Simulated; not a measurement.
# Rb2N3Cl: one candidate of a structure search, part 2 of 3

Where does this trial cell of Rb2N3Cl go when cell and atoms are let free?

DFT PBE, scalar-relativistic, plane waves, PAW.

### Step 3. Relaxation on the finer mesh

Contents of input.yaml:

```yaml
crystal:
  lattice:
    - [6.12892802, 0.0, 0.0]
    - [-3.06446401, 5.30780737, 0.0]
    - [0.0, 0.0, 4.52671353]
  atoms:
    - { symbol: Rb, position: [0.66666667, 0.33333333, 0.49614772] }
    - { symbol: Rb, position: [0.33333333, 0.66666667, 0.49614772] }
    - { symbol: "N", position: [0.0, 0.5, 0.99502307] }
    - { symbol: "N", position: [0.5, 0.0, 0.99502307] }
    - { symbol: "N", position: [0.5, 0.5, 0.99502307] }
    - { symbol: Cl, position: [0.0, 0.0, 0.19263026] }
basis:
  ecutwfc: 420
kpoints:
  mp_grid: { grid: [9, 9, 8] }
hamiltonian:
  xc: pbe
scf:
  occupations: { method: gaussian, width: 0.1 }
output:
  forces: true
  stress: true
  eigenvalues: true
relax:
  adjacent_minimum: "off"
  f_tol: 0.01
  max_steps: 80
  cell: { stress_tol: 0.05 }
```

The run is started by

```console
$ dft run input.yaml --threads 1 --pin off --max-ram 2048MiB --backend cpu --events-out ev --progress --plain --runs-dir out
```

Output:

```text
Warning: RAYON_NUM_THREADS=1 ignored (pool sized by the plan → 1); use --threads N
Engine: dft, aarch64-unknown-linux-gnu
Pseudopotentials: kind: paw
Pseudopotential: Rb, paw, valence charge 9, recommended cutoff 420 eV (normal), Rb.paw
Pseudopotential: N, paw, valence charge 5, recommended cutoff 420 eV (normal), N.paw
Pseudopotential: Cl, paw, valence charge 7, recommended cutoff 420 eV (normal), Cl.paw
Functional definition: PBE
  parameter kappa = 0.804
  parameter beta = 0.06672455060314922
  exchange = pbe_x(kappa = kappa, mu = beta*pi^2/3)
  correlation = pbe_c(beta = beta)
Crystal: 6 atoms, lattice volume = 147.259 Å³
Basis set: ecut = 420 eV, 2877 PW (Γ), exchange–correlation on 90×90×64 points (8 copies of the dense FFT grid, shifted against one another)
Bands: 26, of which v1, the nominal top of the filled ones, is band 20 counted from 1 (19 counted from 0)
Symmetry: 12 space group operations
Space group: P6mm (ITA 183), of the structure as read, at distance tolerance 5.3e-5 Å
k-points: 60 of 648 (time reversal used)
Non-local potential: Rb, projectors of the file, l = 0: 3, l = 1: 2, l = 2: 2
Non-local potential: N, projectors of the file, l = 0: 2, l = 1: 2, l = 2: 1
Non-local potential: Cl, projectors of the file, l = 0: 2, l = 1: 2, l = 2: 2
PAW form: soft (Blöchl's): semilocal exchange-correlation on the pseudo side does not see the compensation charge
PAW one-centre angular grid: Rb, 110 points (default); XC on 64 Gauss nodes
PAW one-centre angular grid: N, 110 points (default); XC on 64 Gauss nodes
PAW one-centre angular grid: Cl, 110 points (default); XC on 64 Gauss nodes
Initial density: superposition of atomic densities (neutral atoms: chi_scale 0, normalization atom), corrected by the library's trained network
Initial wavefunctions: pseudopotential atomic-orbital guess
Functional: x = pbe(κ = 0.804, μ = 0.2195149727645171), c = pbe(β = 0.06672455060314922)
SCF iter   1: F=—  HF=-8752.690113 eV  |F-HF|=—  |Δ(HF+E_count)|=         —  Δρ=2.96e-3  dr2=1.30e-2  ethr=1.77e-3  ⟨swp⟩=8.9  Hψ=7625  notcnv=0
preconditioner: auto → LDOS  [metal: Δε(μ)=0.005 eV  Ē_g=8.600 eV  σ=0.100 eV  W_gap=0.03  n_scr=26 (ndim 8)  ℏωp=18.4 eV  f_vac=0.077  D(μ)=15.50/eV (n_scr^D=216)  β→1.0]
SCF iter   2: F=—  HF=-8752.691009 eV  |F-HF|=—  |Δ(HF+E_count)|=   8.96e-4  Δρ=2.13e-3  dr2=3.75e-3  ethr=3.25e-5  ⟨swp⟩=2.8  Hψ=3211  notcnv=0
SCF iter   3: F=—  HF=-8752.690600 eV  |F-HF|=—  |Δ(HF+E_count)|=   4.09e-4  Δρ=7.89e-4  dr2=1.52e-3  ethr=9.38e-6  ⟨swp⟩=2.5  Hψ=2246  notcnv=0
SCF iter   4: F=—  HF=-8752.690442 eV  |F-HF|=—  |Δ(HF+E_count)|=   1.58e-4  Δρ=4.57e-4  dr2=5.17e-4  ethr=3.79e-6  ⟨swp⟩=2.4  Hψ=2400  notcnv=0
SCF iter   5: F=—  HF=-8752.690347 eV  |F-HF|=—  |Δ(HF+E_count)|=   9.42e-5  Δρ=2.44e-4  dr2=7.84e-5  ethr=1.29e-6  ⟨swp⟩=2.1  Hψ=2078  notcnv=0
SCF iter   6: F=—  HF=-8752.690356 eV  |F-HF|=—  |Δ(HF+E_count)|=   9.00e-6  Δρ=1.10e-4  dr2=1.00e-5  ethr=1.96e-7  ⟨swp⟩=2.9  Hψ=2655  notcnv=0
SCF iter   7: F=—  HF=-8752.690356 eV  |F-HF|=—  |Δ(HF+E_count)|=   5.69e-7  Δρ=2.72e-5  dr2=7.83e-7  ethr=2.51e-8  ⟨swp⟩=2.8  Hψ=2616  notcnv=0
SCF iter   8: F=-8752.690356 eV  HF=-8752.690356 eV  |F-HF|=6.04e-8  |Δ(HF+E_count)|=   2.54e-7  Δρ=7.51e-6  dr2=7.90e-8  ethr=2.50e-10  ⟨swp⟩=4.9  Hψ=7088  notcnv=0
SCF 1 converged in 8 iterations: F = -8752.690356 eV  dr2 = 7.90e-8
relax step   1: F+E_penalty+E_count = -8752.69035623 eV  Δ(F+E_penalty+E_count) = +0.000e0 eV  max|allowed force component| = 3.597e-1 eV/Å  Δτ_max = 0.0000 Å  P = -1.902 GPa  Ω = 147.259 Å³  (8 SCF iters, dr2 threshold 1.00e-7 eV, accepted)
Crystal: 6 atoms, lattice volume = 139.356 Å³
Basis set: ecut = 420 eV, 2691 PW (Γ), exchange–correlation on 90×90×64 points (8 copies of the dense FFT grid, shifted against one another)
Initial density: handed on by an earlier stage of this run
Initial wavefunctions: those handed on with the density
iter 1 solved again at ethr=2.92e-3 eV; its pass at ethr=3.10e-3 eV (dr2=1.17e0 eV) is discarded
SCF iter   1: F=—  HF=-8753.504431 eV  |F-HF|=—  |Δ(HF+E_count)|=         —  Δρ=3.22e-2  dr2=1.17e0  ethr=2.92e-3  ⟨swp⟩=1.0  Hψ=9571  notcnv=0
preconditioner: auto → LDOS  [metal: Δε(μ)=0.003 eV  Ē_g=8.802 eV  σ=0.100 eV  W_gap=0.02  n_scr=26 (ndim 8)  ℏωp=18.9 eV  f_vac=0.067  D(μ)=8.28/eV (n_scr^D=70)  β→1.0]
SCF iter   2: F=—  HF=-8753.399438 eV  |F-HF|=—  |Δ(HF+E_count)|=   1.05e-1  Δρ=2.72e-2  dr2=3.70e-1  ethr=2.92e-3  ⟨swp⟩=2.0  Hψ=2400  notcnv=0
SCF iter   3: F=—  HF=-8753.340079 eV  |F-HF|=—  |Δ(HF+E_count)|=   5.94e-2  Δρ=6.43e-3  dr2=7.27e-2  ethr=9.26e-4  ⟨swp⟩=2.3  Hψ=2597  notcnv=0  defer=15
SCF iter   4: F=—  HF=-8753.332440 eV  |F-HF|=—  |Δ(HF+E_count)|=   7.64e-3  Δρ=1.34e-3  dr2=5.19e-3  ethr=1.82e-4  ⟨swp⟩=1.0  Hψ=1541  notcnv=0  defer=15
SCF iter   5: F=—  HF=-8753.331712 eV  |F-HF|=—  |Δ(HF+E_count)|=   7.28e-4  Δρ=4.03e-4  dr2=2.62e-4  ethr=1.30e-5  ⟨swp⟩=2.0  Hψ=1730  notcnv=0  defer=15
SCF iter   6: F=—  HF=-8753.331718 eV  |F-HF|=—  |Δ(HF+E_count)|=   5.41e-6  Δρ=1.36e-4  dr2=2.99e-5  ethr=6.54e-7  ⟨swp⟩=1.1  Hψ=1637  notcnv=0  defer=15
SCF iter   7: F=—  HF=-8753.331715 eV  |F-HF|=—  |Δ(HF+E_count)|=   2.59e-6  Δρ=5.48e-5  dr2=5.67e-6  ethr=7.48e-8  ⟨swp⟩=2.2  Hψ=2123  notcnv=0  defer=15
SCF iter   8: F=-8753.331714 eV  HF=-8753.331714 eV  |F-HF|=3.23e-7  |Δ(HF+E_count)|=   8.54e-7  Δρ=2.05e-5  dr2=5.94e-7  ethr=1.50e-9  ⟨swp⟩=5.4  Hψ=7605  notcnv=0
SCF 2 converged in 8 iterations: F = -8753.331714 eV  dr2 = 5.94e-7
relax step   2: F+E_penalty+E_count = -8753.33171384 eV  Δ(F+E_penalty+E_count) = -6.414e-1 eV  max|allowed force component| = 4.371e-1 eV/Å  Δτ_max = 0.1668 Å  P = -2.445 GPa  Ω = 139.356 Å³  energy of the carried Pulay correction = +8.534e-3 eV  (8 SCF iters, dr2 threshold 6.00e-7 eV, accepted)
Crystal: 6 atoms, lattice volume = 128.116 Å³
Basis set: ecut = 420 eV, 2513 PW (Γ), exchange–correlation on 90×90×64 points (8 copies of the dense FFT grid, shifted against one another)
iter 1 solved again at ethr=2.78e-3 eV; its pass at ethr=3.10e-3 eV (dr2=1.11e0 eV) is discarded
SCF iter   1: F=—  HF=-8754.105008 eV  |F-HF|=—  |Δ(HF+E_count)|=         —  Δρ=2.68e-2  dr2=1.11e0  ethr=2.78e-3  ⟨swp⟩=1.0  Hψ=9790  notcnv=0
preconditioner: auto → LDOS  [metal: Δε(μ)=0.001 eV  Ē_g=9.078 eV  σ=0.100 eV  W_gap=0.01  n_scr=20 (ndim 8)  ℏωp=19.7 eV  f_vac=0.058  D(μ)=6.24/eV (n_scr^D=70)  β→1.0]
SCF iter   2: F=—  HF=-8753.927824 eV  |F-HF|=—  |Δ(HF+E_count)|=   1.77e-1  Δρ=1.68e-2  dr2=1.38e-1  ethr=2.77e-3  ⟨swp⟩=2.1  Hψ=2407  notcnv=0
SCF iter   3: F=—  HF=-8753.903995 eV  |F-HF|=—  |Δ(HF+E_count)|=   2.38e-2  Δρ=4.03e-3  dr2=1.66e-2  ethr=3.46e-4  ⟨swp⟩=2.2  Hψ=3327  notcnv=0  defer=32
SCF iter   4: F=—  HF=-8753.901101 eV  |F-HF|=—  |Δ(HF+E_count)|=   2.89e-3  Δρ=6.61e-4  dr2=7.97e-4  ethr=4.16e-5  ⟨swp⟩=1.3  Hψ=1642  notcnv=0  defer=32
SCF iter   5: F=—  HF=-8753.901085 eV  |F-HF|=—  |Δ(HF+E_count)|=   1.60e-5  Δρ=1.55e-4  dr2=3.53e-5  ethr=1.99e-6  ⟨swp⟩=2.0  Hψ=1713  notcnv=0  defer=32
SCF iter   6: F=—  HF=-8753.901194 eV  |F-HF|=—  |Δ(HF+E_count)|=   1.09e-4  Δρ=5.29e-5  dr2=4.64e-6  ethr=8.83e-8  ⟨swp⟩=2.9  Hψ=2681  notcnv=0  defer=32
SCF iter   7: F=—  HF=-8753.901194 eV  |F-HF|=—  |Δ(HF+E_count)|=   6.57e-7  Δρ=2.43e-5  dr2=8.31e-7  ethr=1.16e-8  ⟨swp⟩=2.1  Hψ=2595  notcnv=0  defer=32
SCF iter   8: F=-8753.901194 eV  HF=-8753.901194 eV  |F-HF|=4.47e-8  |Δ(HF+E_count)|=   6.79e-8  Δρ=7.31e-6  dr2=1.04e-7  ethr=1.50e-9  ⟨swp⟩=7.6  Hψ=6246  notcnv=0
SCF 3 converged in 8 iterations: F = -8753.901194 eV  dr2 = 1.04e-7
relax step   3: F+E_penalty+E_count = -8753.90119360 eV  Δ(F+E_penalty+E_count) = -5.695e-1 eV  max|allowed force component| = 4.481e-1 eV/Å  Δτ_max = 0.1666 Å  P = -2.099 GPa  Ω = 128.116 Å³  energy of the carried Pulay correction = +2.151e-2 eV  (8 SCF iters, dr2 threshold 6.00e-7 eV, accepted)
[... from here on, the SCF cycles and remarks between the steps are left out ...]
relax step   4: F+E_penalty+E_count = -8754.30763575 eV  Δ(F+E_penalty+E_count) = -4.064e-1 eV  max|allowed force component| = 2.218e-1 eV/Å  Δτ_max = 0.1954 Å  P = -0.908 GPa  Ω = 117.640 Å³  energy of the carried Pulay correction = +3.461e-2 eV  (7 SCF iters, dr2 threshold 6.00e-7 eV, accepted)
relax step   5: F+E_penalty+E_count = -8754.38755673 eV  Δ(F+E_penalty+E_count) = -7.992e-2 eV  max|allowed force component| = 1.363e-2 eV/Å  Δτ_max = 0.1957 Å  P = -0.334 GPa  Ω = 113.631 Å³  energy of the carried Pulay correction = +3.990e-2 eV  (7 SCF iters, dr2 threshold 6.00e-7 eV, accepted)
relax step   6: F+E_penalty+E_count = -8754.39250220 eV  Δ(F+E_penalty+E_count) = -4.945e-3 eV  max|allowed force component| = 1.854e-3 eV/Å  Δτ_max = 0.0169 Å  P = +0.124 GPa  Ω = 112.882 Å³  energy of the carried Pulay correction = +4.091e-2 eV  (6 SCF iters, dr2 threshold 6.00e-7 eV, accepted)
relax step   7: F+E_penalty+E_count = -8754.39226240 eV  Δ(F+E_penalty+E_count) = +2.398e-4 eV  max|allowed force component| = 2.594e-4 eV/Å  Δτ_max = 0.0021 Å  P = -0.001 GPa  Ω = 113.168 Å³  energy of the carried Pulay correction = +4.052e-2 eV  (5 SCF iters, dr2 threshold 1.42e-7 eV, accepted)
relax step   8: F+E_penalty+E_count = -8754.40559091 eV  Δ(F+E_penalty+E_count) = -1.333e-2 eV  max|allowed force component| = 1.845e-4 eV/Å  Δτ_max = 0.0000 Å  P = +0.091 GPa  Ω = 113.168 Å³  stress off target by 6.37e-1 GPa  SCF on the basis re-selected at this cell (its energy is not comparable with the rows above)  (7 SCF iters)
relax step   9: F+E_penalty+E_count = -8754.40653247 eV  Δ(F+E_penalty+E_count) = -9.416e-4 eV  max|allowed force component| = 2.059e-4 eV/Å  Δτ_max = 0.0000 Å  P = +0.019 GPa  Ω = 113.153 Å³  energy of the carried Pulay correction = -3.205e-4 eV  (4 SCF iters, dr2 threshold 6.00e-7 eV, accepted)
relax step  10: F+E_penalty+E_count = -8754.40687683 eV  Δ(F+E_penalty+E_count) = -3.444e-4 eV  max|allowed force component| = 2.085e-4 eV/Å  Δτ_max = 0.0000 Å  P = +0.022 GPa  Ω = 113.153 Å³  stress off target by 5.68e-2 GPa  SCF on the basis re-selected at this cell (its energy is not comparable with the rows above)  (6 SCF iters)
relax step  11: F+E_penalty+E_count = -8754.40680275 eV  Δ(F+E_penalty+E_count) = +7.407e-5 eV  max|allowed force component| = 2.244e-5 eV/Å  Δτ_max = 0.0002 Å  P = +0.001 GPa  Ω = 113.198 Å³  energy of the carried Pulay correction = -8.161e-5 eV  (4 SCF iters, dr2 threshold 8.06e-9 eV, accepted)
iter 1 solved again at ethr=8.37e-7 eV; its pass at ethr=3.10e-3 eV (dr2=3.35e-4 eV) is discarded
SCF iter   1: F=—  HF=-8754.406973 eV  |F-HF|=—  |Δ(HF+E_count)|=         —  Δρ=4.41e-6  dr2=7.99e-9  ethr=8.37e-7  ⟨swp⟩=3.1  Hψ=12007  notcnv=0
eigensolver tolerance schedule: the retry pair's looser diagonalisation over-reported the residual by 41940.28 of it (diagonalisation noise at an unbounded share of the residual, at the tolerance the schedule requests for it); recorded, not acted on — ethr = c·dr2/N_el stays at c = 1.0e-1
SCF iter   2: F=—  HF=-8754.406918 eV  |F-HF|=—  |Δ(HF+E_count)|=   5.46e-5  Δρ=3.02e-6  dr2=4.82e-9  ethr=2.00e-11  ⟨swp⟩=4.0  Hψ=4736  notcnv=0
SCF iter   3: F=—  HF=-8754.406918 eV  |F-HF|=—  |Δ(HF+E_count)|=   5.32e-9  Δρ=1.04e-6  dr2=1.02e-9  ethr=1.20e-11  ⟨swp⟩=2.0  Hψ=2484  notcnv=0
SCF iter   4: F=—  HF=-8754.406918 eV  |F-HF|=—  |Δ(HF+E_count)|=   1.08e-9  Δρ=3.95e-7  dr2=1.46e-10  ethr=2.56e-12  ⟨swp⟩=2.0  Hψ=2757  notcnv=0
SCF iter   5: F=-8754.406918 eV  HF=-8754.406918 eV  |F-HF|=2.18e-11  |Δ(HF+E_count)|=  3.64e-12  Δρ=1.45e-7  dr2=1.47e-11  ethr=1.00e-12  ⟨swp⟩=6.0  Hψ=6402  notcnv=0
SCF 12 converged in 5 iterations: F = -8754.406918 eV  dr2 = 1.47e-11
relax step  12: F+E_penalty+E_count = -8754.40691837 eV  Δ(F+E_penalty+E_count) = -1.156e-4 eV  max|allowed force component| = 9.333e-6 eV/Å  Δτ_max = 0.0000 Å  P = +0.002 GPa  Ω = 113.198 Å³  stress off target by 5.18e-3 GPa  SCF on the basis re-selected at this cell (its energy is not comparable with the rows above)  (5 SCF iters)
basis re-selected at this cell: Δ(F+E_penalty+E_count) = -1.156e-4 eV, ΔP = +0.001 GPa vs the last step (what re-selecting the basis moved, of the pressure what is left beyond the Pulay correction that the steps carried, after the strain that the cell walked since its last selection, with what the two solves' SCF thresholds leave and, on support functions, any second-order correction that the steps lacked; it is no measure of the basis error at this ecutwfc). This SCF's stress stands 5.18e-3 GPa from its target on what of the cell is left free (relax.cell.stress_tol is 5.00e-2 GPa) and its largest allowed force component is 9.33e-6 eV/Å (relax.f_tol is 1.00e-2 eV/Å): within both
SCF converged after 5 iterations
Free energy (F): -8754.406918 eV
Harris-Foulkes:  -8754.406918 eV  (|F-HF|=2.18e-11)
Internal energy: -8754.373250 eV  (E = F + TS)
E sigma→0 (E₀):  -8754.390084 eV
Entropy (-TS):   -0.033669 eV (-5.611 meV/atom)
Fermi energy:    5.667624 eV
--- Per-component energies (eV) ---
  E_band       = -139.989540
  E_kinetic    = 907.169310
  E_local      = -1721.234010  (includes V_loc(G=0)·N_el)
  E_nonlocal   = 517.662397
  E_hartree    = 446.207409
  E_xc         = -541.154463
  E_vxc        = -614.930635  (∫ρ·V_xc dr)
  E_paw        = -6270.990201  (= ΣΔE_a)
  E_vpaw       = -121.071705  (= ΣTr[D̂ρ^β])
  E_aug_tail   = 0.000323  (compensation charges beyond the density's cutoff)
  E_ewald      = -2092.034015
  E_smearing   = -0.033669  (= −TS)
  E_closure    = 0.000000  (closes the sum)
  Σ components = -8754.406918   (vs F -8754.406918, Δ=0.00e0)
--- Forces (eV/Å), atoms counted from 1 ---
  atom   1  Rb     0.00000000     0.00000000     0.00001001
  atom   2  Rb     0.00000000    -0.00000000     0.00001001
  atom   3  N     -0.00000000    -0.00000000    -0.00000568
  atom   4  N      0.00000000    -0.00000000    -0.00000568
  atom   5  N      0.00000000    -0.00000000    -0.00000568
  atom   6  Cl     0.00000000     0.00000000     0.00000111
  max |Σ_I F_I| component: 4.08e-6 eV/Å
--- Stress (GPa, compression-positive) ---
        0.000519       0.000000       0.000000
        0.000000       0.000519      -0.000000
        0.000000      -0.000000       0.005176
  P = ⅓ Tr σ = 0.0021 GPa (0.021 kbar)
--- Band table (eV; the first three rows and the last of 60) ---
  k-point 0: bands = ["-21.0754", "-20.2287", "-10.1998", "-6.8161", "-6.5047", "-6.5047", "-5.1035", "-5.1035", "-5.0982", "-4.0433", "-4.0433", "-4.0316", "0.5128", "0.5128", "2.1516", "2.2432", "5.1281", "5.1281", "5.4747", "6.7334", "6.7334", "6.8897", "8.1827", "8.1827", "8.4489", "12.5018"]
  k-point 1: bands = ["-21.0744", "-20.2283", "-10.2126", "-6.9133", "-6.4650", "-6.4650", "-5.1630", "-5.1630", "-4.9171", "-4.0580", "-4.0390", "-4.0390", "0.5025", "0.5025", "2.1596", "2.2328", "5.2188", "5.2188", "5.3233", "6.7252", "6.7252", "6.8902", "8.1825", "8.1825", "8.6369", "12.1544"]
  k-point 2: bands = ["-21.0719", "-20.2274", "-10.2438", "-7.0949", "-6.3521", "-6.3521", "-5.3232", "-5.3232", "-4.5226", "-4.1202", "-4.0286", "-4.0286", "0.4774", "0.4774", "1.9517", "2.4317", "4.9854", "5.4467", "5.4467", "6.7061", "6.7061", "6.8914", "8.1820", "8.1820", "9.0973", "11.7714"]
  k-point 59: bands = ["-20.6673", "-20.6673", "-9.8172", "-7.3565", "-7.3565", "-6.4393", "-5.4591", "-5.0487", "-5.0487", "-3.9299", "-3.9299", "-3.5016", "2.1651", "2.2791", "2.2791", "4.5199", "4.5199", "4.6133", "4.6133", "4.7722", "5.8413", "6.5711", "6.5711", "6.9241", "9.9119", "11.7356"]
--- Relaxed structure (9 steps of the walk, 9 accepted, 3 SCFs on fresh bases) ---
  F+E_penalty+E_count = -8754.40691837 eV   max|allowed force component| = 9.333e-6 eV/Å   (the final SCF, on the basis selected at the relaxed cell)
  cell:  # Å, volume = 113.1980 Å³
    - [5.106112874630425, 3.785176428760173e-17, -8.941096242466041e-34]
    - [-2.5530564373152127, 4.422023464020735, 2.3183321290071204e-33]
    - [-6.60372926164761e-34, 1.5959012382315057e-33, 5.013343376981062]
  atoms:
    - { symbol: Rb, position: [0.6666666666666667, 0.33333333333333337, 0.5283320803686533] }
    - { symbol: Rb, position: [0.33333333333333337, 0.6666666666666667, 0.5283320803686533] }
    - { symbol: N, position: [-5.256767080399578e-35, 0.5, 1.028332490460399] }
    - { symbol: N, position: [0.5, 3.992484167443769e-34, 1.028332490460399] }
    - { symbol: N, position: [0.5, 0.5, 1.028332490460399] }
    - { symbol: Cl, position: [-8.280658102301252e-35, -6.992392980047977e-35, 0.028333277881497417] }
```

Wall time 4.4 min (1 thread of Arm Neoverse V2, shared host); peak memory 0.55 GiB.

Step by step:

```csv
step,energy from step 1 (eV/cell),largest force component (eV/Å),pressure (GPa),volume (Å³)
1,0.0000,0.3597,-1.90,147.26
2,-0.6414,0.4371,-2.44,139.36
3,-1.2108,0.4481,-2.10,128.12
4,-1.6173,0.2218,-0.91,117.64
5,-1.6972,0.0136,-0.33,113.63
6,-1.7021,0.0019,0.12,112.88
7,-1.7019,0.0003,0.00,113.17
8,-1.7152,0.0002,0.09,113.17
9,-1.7162,0.0002,0.02,113.15
10,-1.7165,0.0002,0.02,113.15
11,-1.7164,0.0000,0.00,113.20
12,-1.7166,0.0000,0.00,113.20
```

Step 1 is the start. Steps 8, 10, 12 each repeat the geometry before them on a plane-wave basis chosen anew, so the energy can jump there without any move.

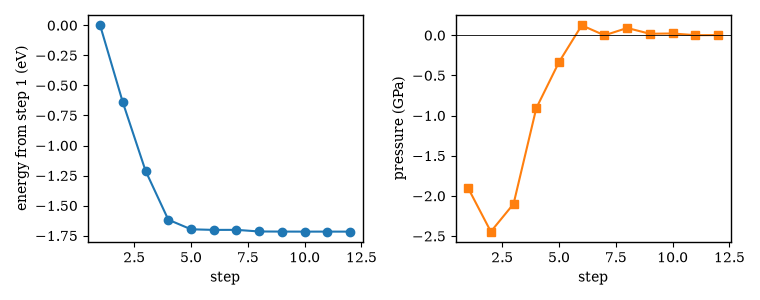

Energy and pressure along the relaxation.

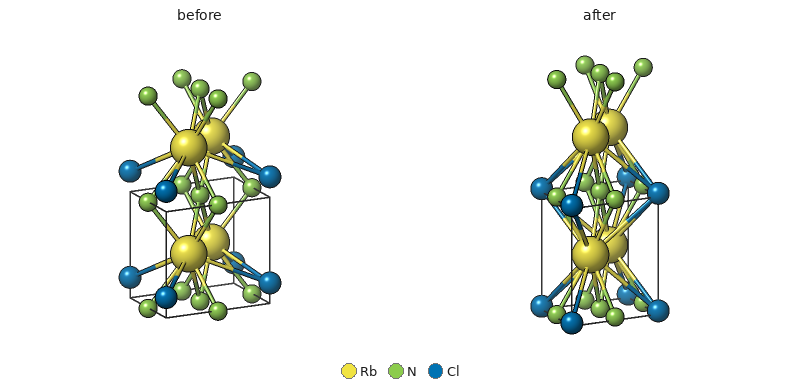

The structure before (left) and after (right) the relaxation, drawn at the same scale.

|  | before | after | change |
| --- | --- | --- | --- |
| a (Å) | 6.129 | 5.106 | -16.7 % |
| b (Å) | 6.129 | 5.106 | -16.7 % |
| c (Å) | 4.527 | 5.013 | +10.8 % |
| volume (Å³/atom) | 24.54 | 18.87 | -23.1 % |
| shortest distance (Å) | 2.869 | 2.553 | -11.0 % |
| space group (0.01 Å) | P6mm | P6/mmm | changed |

(Part 2 of 3 ends here.)
